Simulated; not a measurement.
# Zone-centre vibrations of SiC

SiC (space group P6₃mc, No. 186), with a = 3.072 Å and c = 10.057 Å. Zone-centre modes computed with PBE+D3(BJ) by linear response (a plane-wave cutoff of 420 eV and 9 × 9 × 4 k-points), at the computed lattice constants. Each line is drawn with a width of 8 cm⁻¹, chosen for the plot; the lines are those of transverse modes, and the longitudinal ones of polar modes lie higher.

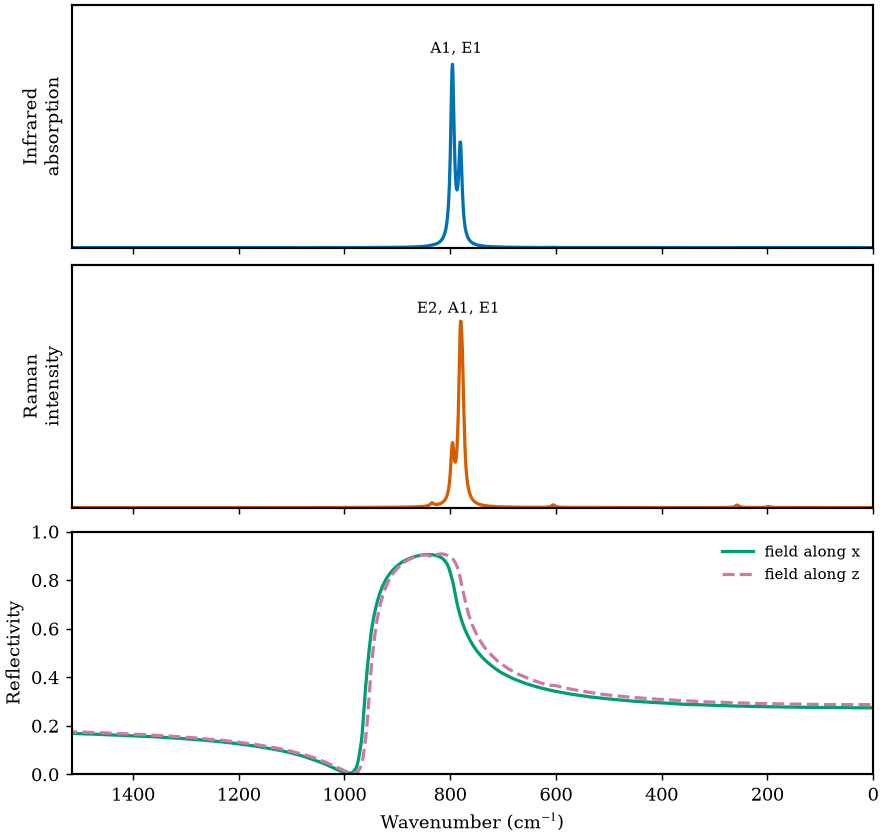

## Read from the plot

1. At which wavenumber is the strongest infrared line?
2. How many lines does the infrared spectrum show, counting those above 3 % of the strongest?
3. Is there a mode that shows in both spectra, and what does that say about the crystal?

## Answers

1. 795.8 cm⁻¹.
2. Two, although there are 21 optical modes at the zone centre.
3. Yes, at 781 and 796 cm⁻¹, so the crystal has no centre of inversion.

| frequency (cm⁻¹) | modes | infrared (strongest = 100) | Raman (strongest = 100) |
| --- | --- | --- | --- |
| 190.4 | 2 | 0 | 0.1 |
| 198.4 | 2 | 0 | 0.7 |
| 256.9 | 2 | 0 | 1.8 |
| 397.9 | 1 | 0 | 0 |
| 405.9 | 1 | 0 | 0 |
| 604.9 | 1 | 0.1 | 1.9 |
| 768.8 | 2 | 0 | 0 |
| 776.7 | 2 | 0 | 59 |
| 780.7 | 1 | 53 | 100 |
| 784.7 | 2 | 0 | 0.6 |
| 795.8 | 2 | 100 | 38 |
| 834.4 | 1 | 0.2 | 2.3 |
| 907.8 | 1 | 0 | 0 |
| 916.3 | 1 | 0 | 0 |

With the field along x more than 80 % of the light is reflected from about 795 to 920 cm⁻¹: the reststrahlen band. The reflectivity treats each mode as an oscillator whose damping is assumed to be 2 % of its frequency.

The run (DFPT phonons and Raman tensors, PBE+D3(BJ), SiC, 8 atoms, k-mesh 9×9×4, cutoff 420 eV) took 38 min on 4 threads of Arm Neoverse N1, shared host.
